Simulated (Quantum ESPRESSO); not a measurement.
# Atoms in HgPd

HgPd, tetragonal, space group P4/mmm (No. 123); a = 2.982 Å and c = 3.690 Å. The picture shows the structure after relaxing cell and atoms with PBEsol with D3(BJ) dispersion in Quantum ESPRESSO.

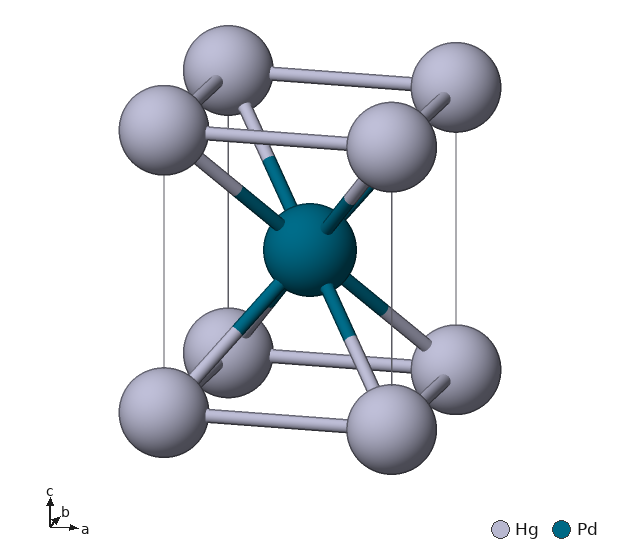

Around each Hg lie eight Pd and four Hg, at the corners of a distorted cuboctahedron, eight at 2.80 Å and four at 2.98 Å. Each Pd has eight Hg and four Pd neighbours, eight at 2.80 Å and four at 2.98 Å, at the corners of a distorted cuboctahedron.

The conventional cell holds 1 formula unit in 32.8 Å³, which makes a density of 15.54 g/cm³. The relaxed cell's volume is 3.2 % smaller than the measured one.

Cost of the run (Quantum ESPRESSO's pw.x, cell relaxation, PBEsol-D3(BJ), HgPd, 2 atoms, k-mesh 11×11×9, cutoff 544.2 eV): 52 s of wall time on 4 MPI ranks of Arm Neoverse V2, shared host.

[This study's Quantum ESPRESSO runs used version 7.5.]
